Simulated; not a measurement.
# HfAl2N3: what a guessed cell relaxes into, part 2 of 3

The task: take a trial cell of HfAl2N3 to zero force and stress.

DFT PBE, scalar-relativistic, plane waves, PAW.

## Step 3: A loose first relaxation

input.yaml reads:

```yaml
crystal:
  lattice:
    - [3.37750877, 0.0, 0.0]
    - [-1.68875438, 2.92500839, 0.0]
    - [0.0, 0.0, 8.27317308]
  atoms:
    - { symbol: Hf, position: [0.0, 0.0, 0.5] }
    - { symbol: Al, position: [0.66666667, 0.33333333, 0.83333333] }
    - { symbol: Al, position: [0.33333333, 0.66666667, 0.16666667] }
    - { symbol: "N", position: [0.33333333, 0.66666667, 0.66666667] }
    - { symbol: "N", position: [0.66666667, 0.33333333, 0.33333333] }
    - { symbol: "N", position: [0.0, 0.0, 0.0] }
basis:
  ecutwfc: 420
kpoints:
  mp_grid: { grid: [6, 6, 2] }
hamiltonian:
  xc: pbe
scf:
  occupations: { method: gaussian, width: 0.1 }
  lower_state_search: "off"
output:
  forces: true
  stress: true
  eigenvalues: true
relax:
  adjacent_minimum: "off"
  f_tol: 0.04
  max_steps: 70
  cell: { stress_tol: 0.4 }
```

Started as:

```sh
> dft run input.yaml --threads 1 --pin off --max-ram 2560MiB --backend cpu --events-out ev --progress --plain --runs-dir out
```

The log of the run:

```text
Warning: RAYON_NUM_THREADS=1 ignored (pool sized by the plan → 1); use --threads N
Engine: dft, aarch64-unknown-linux-gnu
Pseudopotentials: kind: paw
Pseudopotential: Hf, paw, valence charge 26, recommended cutoff 420 eV (normal), Hf.paw
Pseudopotential: Al, paw, valence charge 3, recommended cutoff 420 eV (normal), Al.paw
Pseudopotential: N, paw, valence charge 5, recommended cutoff 420 eV (normal), N.paw
Functional definition: PBE
  parameter kappa = 0.804
  parameter beta = 0.06672455060314922
  exchange = pbe_x(kappa = kappa, mu = beta*pi^2/3)
  correlation = pbe_c(beta = beta)
Crystal: 6 atoms, lattice volume = 81.733 Å³
Basis set: ecut = 420 eV, 1587 PW (Γ), exchange–correlation on 48×48×120 points (8 copies of the dense FFT grid, shifted against one another)
Bands: 30, of which v1, the nominal top of the filled ones, is band 24 counted from 1 (23 counted from 0)
Symmetry: 12 space group operations
Space group: P-3m1 (ITA 164), of the structure as read, at distance tolerance 4.3e-5 Å
k-points: 14 of 72
Non-local potential: Hf, projectors of the file, l = 0: 3, l = 1: 2, l = 2: 2, l = 3: 3
Non-local potential: Al, projectors of the file, l = 0: 2, l = 1: 2, l = 2: 1
Non-local potential: N, projectors of the file, l = 0: 2, l = 1: 2, l = 2: 1
PAW form: soft (Blöchl's): semilocal exchange-correlation on the pseudo side does not see the compensation charge
PAW one-centre angular grid: Hf, 590 points (default); XC on 64 Gauss nodes
PAW one-centre angular grid: Al, 110 points (default); XC on 64 Gauss nodes
PAW one-centre angular grid: N, 110 points (default); XC on 64 Gauss nodes
Initial density: superposition of atomic densities (neutral atoms: chi_scale 0, normalization atom), corrected by the library's trained network
Initial wavefunctions: pseudopotential atomic-orbital guess
Functional: x = pbe(κ = 0.804, μ = 0.2195149727645171), c = pbe(β = 0.06672455060314922)
SCF iter   1: F=—  HF=-17951.395562 eV  |F-HF|=—  |Δ(HF+E_count)|=         —  Δρ=7.37e-3  dr2=1.50e-1  ethr=1.77e-3  ⟨swp⟩=5.9  Hψ=1636  notcnv=0
preconditioner: auto → Kerker (q_TF=auto, 2.488 Å⁻¹)  [metal: Δε(μ)=0.078 eV  Ē_g=11.586 eV  σ=0.100 eV  W_gap=0.42  n_scr=24 (ndim 8)  ℏωp=25.7 eV  f_vac=0.000  D(μ)=2.00/eV (n_scr^D=4)]
SCF iter   2: F=—  HF=-17951.381680 eV  |F-HF|=—  |Δ(HF+E_count)|=   1.39e-2  Δρ=3.32e-3  dr2=4.07e-2  ethr=3.18e-4  ⟨swp⟩=1.0  Hψ=532  notcnv=0
SCF iter   3: F=—  HF=-17951.377881 eV  |F-HF|=—  |Δ(HF+E_count)|=   3.80e-3  Δρ=1.59e-3  dr2=1.61e-2  ethr=8.66e-5  ⟨swp⟩=1.0  Hψ=401  notcnv=0
SCF iter   4: F=—  HF=-17951.375885 eV  |F-HF|=—  |Δ(HF+E_count)|=   2.00e-3  Δρ=7.64e-4  dr2=2.04e-3  ethr=3.42e-5  ⟨swp⟩=2.0  Hψ=464  notcnv=0
SCF iter   5: F=—  HF=-17951.375509 eV  |F-HF|=—  |Δ(HF+E_count)|=   3.76e-4  Δρ=4.91e-4  dr2=5.86e-4  ethr=4.33e-6  ⟨swp⟩=2.0  Hψ=527  notcnv=0
SCF iter   6: F=—  HF=-17951.375321 eV  |F-HF|=—  |Δ(HF+E_count)|=   1.89e-4  Δρ=2.11e-4  dr2=6.68e-5  ethr=1.25e-6  ⟨swp⟩=2.0  Hψ=629  notcnv=0
SCF iter   7: F=—  HF=-17951.375355 eV  |F-HF|=—  |Δ(HF+E_count)|=   3.41e-5  Δρ=1.17e-4  dr2=1.38e-5  ethr=1.42e-7  ⟨swp⟩=2.0  Hψ=733  notcnv=0  defer=2
SCF iter   8: F=—  HF=-17951.375353 eV  |F-HF|=—  |Δ(HF+E_count)|=   1.99e-6  Δρ=3.54e-5  dr2=2.91e-6  ethr=2.94e-8  ⟨swp⟩=2.0  Hψ=735  notcnv=0  defer=4
SCF iter   9: F=—  HF=-17951.375352 eV  |F-HF|=—  |Δ(HF+E_count)|=   2.48e-7  Δρ=1.12e-5  dr2=1.63e-7  ethr=6.20e-9  ⟨swp⟩=2.0  Hψ=724  notcnv=0  defer=4
SCF iter  10: F=-17951.375352 eV  HF=-17951.375352 eV  |F-HF|=7.31e-10  |Δ(HF+E_count)|=  8.73e-11  Δρ=3.25e-6  dr2=1.11e-8  ethr=2.13e-10  ⟨swp⟩=8.7  Hψ=1593  notcnv=0
SCF 1 converged in 10 iterations: F = -17951.375352 eV  dr2 = 1.11e-8
relax step   1: F+E_penalty+E_count = -17951.37535241 eV  Δ(F+E_penalty+E_count) = +0.000e0 eV  max|allowed force component| = 7.299e-1 eV/Å  Δτ_max = 0.0000 Å  P = -36.114 GPa  Ω = 81.733 Å³  (10 SCF iters, dr2 threshold 1.00e-7 eV, accepted)
Crystal: 6 atoms, lattice volume = 70.986 Å³
Basis set: ecut = 420 eV, 1395 PW (Γ), exchange–correlation on 48×48×120 points (8 copies of the dense FFT grid, shifted against one another)
Initial density: handed on by an earlier stage of this run
Initial wavefunctions: those handed on with the density
iter 1 solved again at ethr=2.95e-3 eV; its pass at ethr=3.10e-3 eV (dr2=1.39e0 eV) is discarded
SCF iter   1: F=—  HF=-17954.013138 eV  |F-HF|=—  |Δ(HF+E_count)|=         —  Δρ=1.90e-2  dr2=1.39e0  ethr=2.95e-3  ⟨swp⟩=1.0  Hψ=2277  notcnv=0
preconditioner: auto → Resta (q_TF=auto, 2.547 Å⁻¹)  ε∞=5.8  [insulator: Δε(μ)=0.292 eV  Ē_g=12.505 eV  σ=0.100 eV  W_gap=0.59  n_scr=24 (ndim 8)  ℏωp=27.5 eV  f_vac=0.000  D(μ)=1.88/eV (n_scr^D=4)  ε∞_Penn≈5.8]
SCF iter   2: F=—  HF=-17953.757391 eV  |F-HF|=—  |Δ(HF+E_count)|=   2.56e-1  Δρ=7.72e-3  dr2=2.43e-1  ethr=2.95e-3  ⟨swp⟩=2.2  Hψ=563  notcnv=0
SCF iter   3: F=—  HF=-17953.707807 eV  |F-HF|=—  |Δ(HF+E_count)|=   4.96e-2  Δρ=2.89e-3  dr2=1.02e-2  ethr=5.17e-4  ⟨swp⟩=3.0  Hψ=828  notcnv=0  defer=17
SCF iter   4: F=—  HF=-17953.704538 eV  |F-HF|=—  |Δ(HF+E_count)|=   3.27e-3  Δρ=1.93e-3  dr2=3.28e-3  ethr=2.18e-5  ⟨swp⟩=2.0  Hψ=719  notcnv=0  defer=17
SCF iter   5: F=—  HF=-17953.704055 eV  |F-HF|=—  |Δ(HF+E_count)|=   4.84e-4  Δρ=1.05e-3  dr2=1.00e-3  ethr=6.97e-6  ⟨swp⟩=2.0  Hψ=630  notcnv=0  defer=17
SCF iter   6: F=—  HF=-17953.703619 eV  |F-HF|=—  |Δ(HF+E_count)|=   4.36e-4  Δρ=1.81e-4  dr2=8.79e-5  ethr=2.14e-6  ⟨swp⟩=2.0  Hψ=653  notcnv=0  defer=17
SCF iter   7: F=—  HF=-17953.703616 eV  |F-HF|=—  |Δ(HF+E_count)|=   2.83e-6  Δρ=1.53e-4  dr2=2.22e-5  ethr=1.87e-7  ⟨swp⟩=2.0  Hψ=744  notcnv=0  defer=18
SCF iter   8: F=—  HF=-17953.703613 eV  |F-HF|=—  |Δ(HF+E_count)|=   3.21e-6  Δρ=4.28e-5  dr2=2.54e-6  ethr=4.72e-8  ⟨swp⟩=2.0  Hψ=575  notcnv=0  defer=18
SCF iter   9: F=-17953.703612 eV  HF=-17953.703612 eV  |F-HF|=1.67e-7  |Δ(HF+E_count)|=   7.64e-7  Δρ=1.13e-5  dr2=2.04e-7  ethr=1.28e-9  ⟨swp⟩=9.7  Hψ=1903  notcnv=0
SCF 2 converged in 9 iterations: F = -17953.703612 eV  dr2 = 2.04e-7
relax step   2: F+E_penalty+E_count = -17953.70361158 eV  Δ(F+E_penalty+E_count) = -2.328e0 eV  max|allowed force component| = 1.736e0 eV/Å  Δτ_max = 0.0375 Å  P = -28.120 GPa  Ω = 70.986 Å³  energy of the carried Pulay correction = +2.410e-2 eV  (9 SCF iters, dr2 threshold 6.00e-7 eV, accepted)
Crystal: 6 atoms, lattice volume = 61.558 Å³
Basis set: ecut = 420 eV, 1213 PW (Γ), exchange–correlation on 48×48×120 points (8 copies of the dense FFT grid, shifted against one another)
iter 1 solved again at ethr=1.12e-3 eV; its pass at ethr=3.10e-3 eV (dr2=5.27e-1 eV) is discarded
SCF iter   1: F=—  HF=-17955.451228 eV  |F-HF|=—  |Δ(HF+E_count)|=         —  Δρ=1.89e-2  dr2=5.25e-1  ethr=1.12e-3  ⟨swp⟩=1.0  Hψ=2310  notcnv=0
preconditioner: auto → Resta (q_TF=auto, 2.608 Å⁻¹)  ε∞=5.9  [insulator: Δε(μ)=0.302 eV  Ē_g=13.410 eV  σ=0.100 eV  W_gap=0.50  n_scr=24 (ndim 8)  ℏωp=29.6 eV  f_vac=0.000  D(μ)=1.88/eV (n_scr^D=4)  ε∞_Penn≈5.9]
SCF iter   2: F=—  HF=-17955.336805 eV  |F-HF|=—  |Δ(HF+E_count)|=   1.14e-1  Δρ=6.99e-3  dr2=1.16e-1  ethr=1.12e-3  ⟨swp⟩=2.3  Hψ=631  notcnv=0
preconditioner: auto → Kerker (q_TF=auto, 2.608 Å⁻¹)  [metal: Δε(μ)=0.296 eV  Ē_g=16.212 eV  σ=0.100 eV  W_gap=0.50  n_scr=24 (ndim 8)  ℏωp=31.7 eV  f_vac=0.000  D(μ)=1.88/eV (n_scr^D=4)]
SCF iter   3: F=—  HF=-17955.312475 eV  |F-HF|=—  |Δ(HF+E_count)|=   2.43e-2  Δρ=2.82e-3  dr2=1.60e-2  ethr=2.46e-4  ⟨swp⟩=1.6  Hψ=575  notcnv=0  defer=3
SCF iter   4: F=—  HF=-17955.309912 eV  |F-HF|=—  |Δ(HF+E_count)|=   2.56e-3  Δρ=1.60e-3  dr2=2.47e-3  ethr=3.41e-5  ⟨swp⟩=2.1  Hψ=727  notcnv=0  defer=4
SCF iter   5: F=—  HF=-17955.308863 eV  |F-HF|=—  |Δ(HF+E_count)|=   1.05e-3  Δρ=9.05e-4  dr2=9.95e-4  ethr=5.25e-6  ⟨swp⟩=2.6  Hψ=746  notcnv=0  defer=4
SCF iter   6: F=—  HF=-17955.308572 eV  |F-HF|=—  |Δ(HF+E_count)|=   2.91e-4  Δρ=3.08e-4  dr2=2.07e-4  ethr=2.12e-6  ⟨swp⟩=2.0  Hψ=531  notcnv=0  defer=4
SCF iter   7: F=—  HF=-17955.308485 eV  |F-HF|=—  |Δ(HF+E_count)|=   8.76e-5  Δρ=1.81e-4  dr2=3.95e-5  ethr=4.41e-7  ⟨swp⟩=2.0  Hψ=634  notcnv=0  defer=9
SCF iter   8: F=—  HF=-17955.308475 eV  |F-HF|=—  |Δ(HF+E_count)|=   1.01e-5  Δρ=6.05e-5  dr2=4.06e-6  ethr=8.40e-8  ⟨swp⟩=2.0  Hψ=649  notcnv=0  defer=9
SCF iter   9: F=—  HF=-17955.308472 eV  |F-HF|=—  |Δ(HF+E_count)|=   2.34e-6  Δρ=1.70e-5  dr2=1.91e-7  ethr=1.28e-9  ⟨swp⟩=8.1  Hψ=2174  notcnv=0
SCF iter  10: F=-17955.308472 eV  HF=-17955.308472 eV  |F-HF|=8.30e-8  |Δ(HF+E_count)|=   6.58e-8  Δρ=9.32e-6  dr2=6.63e-8  ethr=4.06e-10  ⟨swp⟩=4.4  Hψ=1492  notcnv=0
SCF 3 converged in 10 iterations: F = -17955.308472 eV  dr2 = 6.63e-8
relax step   3: F+E_penalty+E_count = -17955.30847214 eV  Δ(F+E_penalty+E_count) = -1.605e0 eV  max|allowed force component| = 8.863e-1 eV/Å  Δτ_max = 0.1232 Å  P = -11.317 GPa  Ω = 61.558 Å³  energy of the carried Pulay correction = +4.822e-2 eV  (10 SCF iters, dr2 threshold 6.00e-7 eV, accepted)
[... 15 lines left out ...]
relax step   4: F+E_penalty+E_count = -17955.23105015 eV  Δ(F+E_penalty+E_count) = +7.742e-2 eV  max|allowed force component| = 2.202e0 eV/Å  Δτ_max = 0.1712 Å  P = +11.502 GPa  Ω = 55.370 Å³  energy of the carried Pulay correction = +6.587e-2 eV  (10 SCF iters, dr2 threshold 6.00e-7 eV, rejected (line search))
[... 14 lines left out ...]
relax step   5: F+E_penalty+E_count = -17955.56215944 eV  Δ(F+E_penalty+E_count) = -2.537e-1 eV  max|allowed force component| = 4.646e-1 eV/Å  Δτ_max = 0.0744 Å  P = -0.240 GPa  Ω = 58.066 Å³  energy of the carried Pulay correction = +5.799e-2 eV  (9 SCF iters, accepted)
[... 10 lines left out ...]
relax step   6: F+E_penalty+E_count = -17955.56909448 eV  Δ(F+E_penalty+E_count) = -6.935e-3 eV  max|allowed force component| = 8.574e-2 eV/Å  Δτ_max = 0.0202 Å  P = -0.125 GPa  Ω = 57.983 Å³  energy of the carried Pulay correction = +5.822e-2 eV  (6 SCF iters, dr2 threshold 6.00e-7 eV, accepted)
[... 8 lines left out ...]
relax step   7: F+E_penalty+E_count = -17955.57021109 eV  Δ(F+E_penalty+E_count) = -1.117e-3 eV  max|allowed force component| = 9.837e-3 eV/Å  Δτ_max = 0.0034 Å  P = -0.062 GPa  Ω = 57.981 Å³  energy of the carried Pulay correction = +5.823e-2 eV  (4 SCF iters, dr2 threshold 6.00e-7 eV, accepted)
[... 11 lines left out ...]
relax step   8: F+E_penalty+E_count = -17955.55519403 eV  Δ(F+E_penalty+E_count) = +1.502e-2 eV  max|allowed force component| = 6.284e-3 eV/Å  Δτ_max = 0.0000 Å  P = -0.505 GPa  Ω = 57.981 Å³  stress off target by 5.26e-1 GPa  SCF on the basis re-selected at this cell (its energy is not comparable with the rows above)  (6 SCF iters)
[... 9 lines left out ...]
relax step   9: F+E_penalty+E_count = -17955.55580224 eV  Δ(F+E_penalty+E_count) = -6.082e-4 eV  max|allowed force component| = 9.848e-3 eV/Å  Δτ_max = 0.0005 Å  P = +0.093 GPa  Ω = 57.845 Å³  energy of the carried Pulay correction = +4.351e-4 eV  (4 SCF iters, dr2 threshold 6.00e-7 eV, accepted)
iter 1 solved again at ethr=2.21e-8 eV; its pass at ethr=3.10e-3 eV (dr2=1.04e-5 eV) is discarded
SCF iter   1: F=—  HF=-17955.555249 eV  |F-HF|=—  |Δ(HF+E_count)|=         —  Δρ=3.43e-5  dr2=3.69e-7  ethr=2.21e-8  ⟨swp⟩=3.4  Hψ=2977  notcnv=0
preconditioner: auto → Resta (q_TF=auto, 2.636 Å⁻¹)  ε∞=4.9  [insulator: Δε(μ)=0.298 eV  Ē_g=16.625 eV  σ=0.100 eV  W_gap=0.51  n_scr=24 (ndim 8)  ℏωp=32.8 eV  f_vac=0.000  D(μ)=1.96/eV (n_scr^D=10)  ε∞_Penn≈4.9]
SCF iter   2: F=—  HF=-17955.555249 eV  |F-HF|=—  |Δ(HF+E_count)|=   3.33e-7  Δρ=1.96e-5  dr2=1.39e-7  ethr=7.85e-10  ⟨swp⟩=2.0  Hψ=686  notcnv=0
SCF iter   3: F=—  HF=-17955.555249 eV  |F-HF|=—  |Δ(HF+E_count)|=   2.96e-8  Δρ=7.39e-6  dr2=3.19e-8  ethr=2.95e-10  ⟨swp⟩=2.0  Hψ=723  notcnv=0
SCF iter   4: F=-17955.555249 eV  HF=-17955.555249 eV  |F-HF|=8.80e-10  |Δ(HF+E_count)|=   2.60e-8  Δρ=1.69e-6  dr2=1.85e-9  ethr=8.17e-12  ⟨swp⟩=4.6  Hψ=2016  notcnv=0
SCF 10 converged in 4 iterations: F = -17955.555249 eV  dr2 = 1.85e-9
relax step  10: F+E_penalty+E_count = -17955.55524851 eV  Δ(F+E_penalty+E_count) = +5.537e-4 eV  max|allowed force component| = 9.935e-3 eV/Å  Δτ_max = 0.0000 Å  P = +0.085 GPa  Ω = 57.845 Å³  stress off target by 1.24e-1 GPa  SCF on the basis re-selected at this cell (its energy is not comparable with the rows above)  (4 SCF iters)
basis re-selected at this cell: Δ(F+E_penalty+E_count) = +5.537e-4 eV, ΔP = -0.008 GPa vs the last step (what re-selecting the basis moved, of the pressure what is left beyond the Pulay correction that the steps carried, after the strain that the cell walked since its last selection, with what the two solves' SCF thresholds leave and, on support functions, any second-order correction that the steps lacked; it is no measure of the basis error at this ecutwfc). This SCF's stress stands 1.24e-1 GPa from its target on what of the cell is left free (relax.cell.stress_tol is 4.00e-1 GPa) and its largest allowed force component is 9.94e-3 eV/Å (relax.f_tol is 4.00e-2 eV/Å): within both
SCF converged after 4 iterations
Free energy (F): -17955.555249 eV
Harris-Foulkes:  -17955.555249 eV  (|F-HF|=8.80e-10)
Internal energy: -17955.545445 eV  (E = F + TS)
E sigma→0 (E₀):  -17955.550347 eV
Entropy (-TS):   -0.009803 eV (-1.634 meV/atom)
Fermi energy:    16.751622 eV
--- Per-component energies (eV) ---
  E_band       = 116.141762
  E_kinetic    = 879.689520
  E_local      = -8859.869168  (includes V_loc(G=0)·N_el)
  E_nonlocal   = -1090.470717
  E_hartree    = 4196.514374
  E_xc         = -567.122972
  E_vxc        = -563.494390  (∫ρ·V_xc dr)
  E_paw        = -8244.444730  (= ΣΔE_a)
  E_vpaw       = 1357.259674  (= ΣTr[D̂ρ^β])
  E_aug_tail   = 0.000286  (compensation charges beyond the density's cutoff)
  E_ewald      = -4269.842039
  E_smearing   = -0.009803  (= −TS)
  E_closure    = -0.000000  (closes the sum)
  Σ components = -17955.555249   (vs F -17955.555249, Δ=0.00e0)
--- Forces (eV/Å), atoms counted from 1 ---
  atom   1  Hf    -0.00000000     0.00000000     0.00000000
  atom   2  Al     0.00000000     0.00000000     0.00029747
  atom   3  Al     0.00000000    -0.00000000    -0.00029747
  atom   4  N      0.00000000    -0.00000000     0.00993540
  atom   5  N      0.00000000     0.00000000    -0.00993540
  atom   6  N     -0.00000000     0.00000000     0.00000000
  max |Σ_I F_I| component: 1.73e-18 eV/Å
--- Stress (GPa, compression-positive) ---
        0.065498      -0.000000      -0.000000
       -0.000000       0.065498       0.000000
       -0.000000       0.000000       0.124271
  P = ⅓ Tr σ = 0.0851 GPa (0.851 kbar)
--- Band table (eV; the first three rows and the last of 14) ---
  k-point 0: bands = ["-45.5519", "-14.5351", "-13.8086", "-13.8086", "-1.5691", "0.4420", "0.6512", "4.5041", "4.5806", "4.5835", "4.5835", "4.6478", "4.6478", "4.6830", "9.2610", "9.3300", "12.8354", "12.8354", "13.9464", "13.9464", "14.7196", "14.7196", "14.8121", "16.8333", "18.6366", "18.6366", "19.8077", "20.8462", "21.3547", "21.5710"]
  k-point 1: bands = ["-45.5519", "-14.5353", "-13.8086", "-13.8086", "-1.2188", "-0.6575", "1.5481", "4.5219", "4.5835", "4.5835", "4.5925", "4.6478", "4.6478", "4.6830", "7.6900", "12.3898", "12.4479", "12.7877", "12.7877", "14.3355", "14.3355", "14.3469", "14.3469", "17.5122", "18.6846", "18.6846", "20.3757", "20.5389", "21.1413", "21.6506"]
  k-point 2: bands = ["-45.5280", "-14.4628", "-14.1395", "-13.8783", "-1.0970", "0.6052", "1.0264", "4.5350", "4.5812", "4.5970", "4.5974", "4.6305", "4.6409", "4.6558", "9.1472", "9.8167", "12.0770", "12.4439", "12.7980", "12.8500", "13.4664", "14.2409", "14.3674", "17.1676", "18.1890", "19.4218", "20.7865", "21.6049", "22.0133", "22.1333"]
  k-point 13: bands = ["-45.4434", "-14.6690", "-14.6690", "-14.2010", "1.5687", "1.5687", "1.7588", "4.5521", "4.6013", "4.6013", "4.6425", "4.6451", "4.6659", "4.6659", "8.9036", "8.9036", "9.2403", "9.9307", "9.9307", "11.6049", "12.3600", "12.3600", "13.2306", "18.7100", "18.7100", "20.9316", "21.5119", "21.5119", "24.1384", "24.8648"]
--- Relaxed structure (8 steps of the walk, 7 accepted, 2 SCFs on fresh bases) ---
  F+E_penalty+E_count = -17955.55524851 eV   max|allowed force component| = 9.935e-3 eV/Å   (the final SCF, on the basis selected at the relaxed cell)
  cell:  # Å, volume = 57.8446 Å³
    - [2.9806250083622943, -2.5475354267922595e-9, -4.396763953821743e-33]
    - [-1.4903125019749166, 2.581296977670719, 2.0798848630292605e-34]
    - [-1.0769828212008123e-32, -5.629682929004246e-33, 7.518269128566474]
  atoms:
    - { symbol: Hf, position: [-1.2130842361963182e-32, -1.1260622191318823e-32, 0.5] }
    - { symbol: Al, position: [0.6666666666666667, 0.3333333333333333, 0.8437731616153101] }
    - { symbol: Al, position: [0.33333333333333337, 0.6666666666666667, 0.15622683838468987] }
    - { symbol: N, position: [0.33333333333333337, 0.6666666666666667, 0.6943779436962051] }
    - { symbol: N, position: [0.6666666666666667, 0.3333333333333333, 0.3056220563037949] }
    - { symbol: N, position: [1.597603298837884e-32, 4.493412119116701e-32, -6.290416479393202e-19] }
```

It took 19 s on 1 thread of Arm Neoverse V2, shared host; peak memory 0.36 GiB.

Relaxation path:

| step | E - E(step 1) (eV/cell) | largest force component (eV/Å) | pressure (GPa) | volume (Å³) |
| --- | --- | --- | --- | --- |
| 1 | 0.0000 | 0.7299 | -36.11 | 81.73 |
| 2 | -2.3283 | 1.7365 | -28.12 | 70.99 |
| 3 | -3.9331 | 0.8863 | -11.32 | 61.56 |
| 4 | -3.8557 | 2.2019 | 11.50 | 55.37 |
| 5 | -4.1868 | 0.4646 | -0.24 | 58.07 |
| 6 | -4.1937 | 0.0857 | -0.13 | 57.98 |
| 7 | -4.1949 | 0.0098 | -0.06 | 57.98 |
| 8 | -4.1798 | 0.0063 | -0.50 | 57.98 |
| 9 | -4.1804 | 0.0098 | 0.09 | 57.84 |
| 10 | -4.1799 | 0.0099 | 0.09 | 57.84 |

Step 1 is the start. Steps 8, 10 each repeat the geometry before them on a plane-wave basis chosen anew, so the energy can jump there without any move. Step 4 was tried and not accepted.

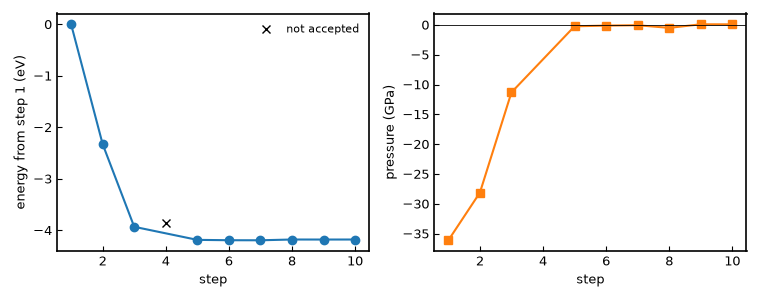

Energy and pressure along the relaxation.

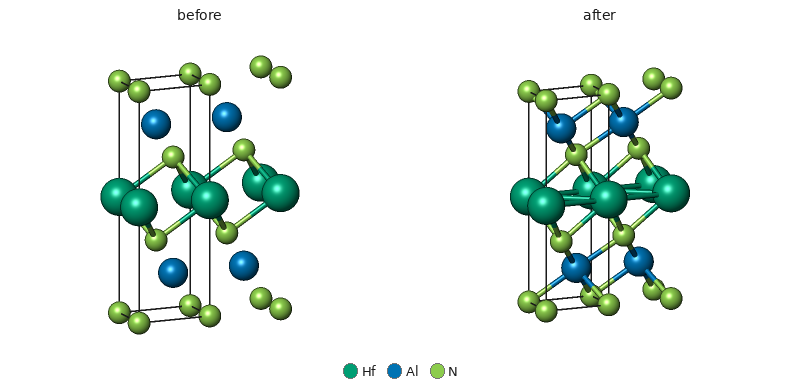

Before and after, at one scale.

|  | before | after | change |
| --- | --- | --- | --- |
| a (Å) | 3.378 | 2.981 | -11.8 % |
| b (Å) | 3.378 | 2.981 | -11.8 % |
| c (Å) | 8.273 | 7.518 | -9.1 % |
| volume (Å³/atom) | 13.62 | 9.64 | -29.2 % |
| shortest distance (Å) | 2.388 | 2.055 | -14.0 % |
| space group (0.01 Å) | P-3m1 | P-3m1 | same |

The run keeps the 12 symmetry operations of the start, so it could not have lowered the symmetry.

[end of part 2 of 3]
